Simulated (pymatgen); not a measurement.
# Simulated neutron powder pattern of CeAu₂Ge₂

CeAu₂Ge₂, tetragonal, space group I4/mmm (No. 139), a = 4.448 Å and c = 10.396 Å (computed by DFT). The neutron powder pattern was calculated from the crystal structure from 5° to 150° for neutrons of 2.41 Å (kinematic theory, the nuclei alone scatter, B factors of 0.3 to 0.4 Å²). Lines under 0.5 % of the strongest are left out.

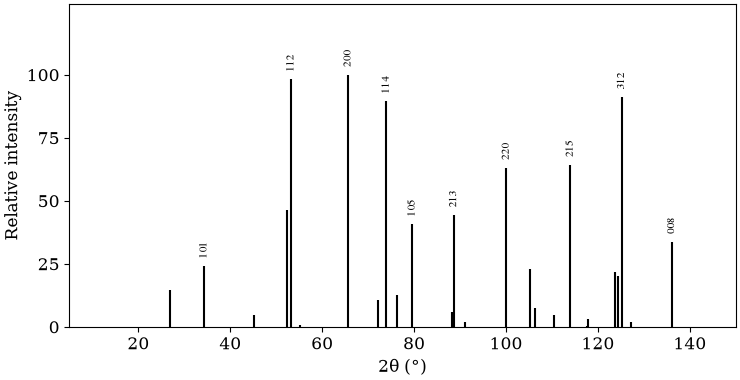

The strongest line is (200) at 2θ = 65.62°, which by Bragg's law belongs to a spacing of 2.224 Å. The next strongest, (112) at 53.21°, reaches 98 % of it. The lines (002), (006) and (008) are orders of reflection by the same planes, stacked along the long c axis. No line with an odd h + k + l appears, since the cell is body-centred.

The nine strongest lines:

```
2θ (°)  d (Å)  hkl  planes  relative intensity
 52.31  2.733  103       8                  46
 53.21  2.691  112       8                  98
 65.62  2.224  200       4                 100
 73.95  2.003  114       8                  90
 79.55  1.883  105       8                  41
 88.62  1.725  213      16                  44
100.04  1.573  220       4                  63
113.94  1.437  215      16                  64
125.13  1.358  312      16                  91
```

Run time: 1.4 s on 1 thread of Arm Neoverse V1, shared host (pymatgen, neutron powder pattern, CeGe2Au2).
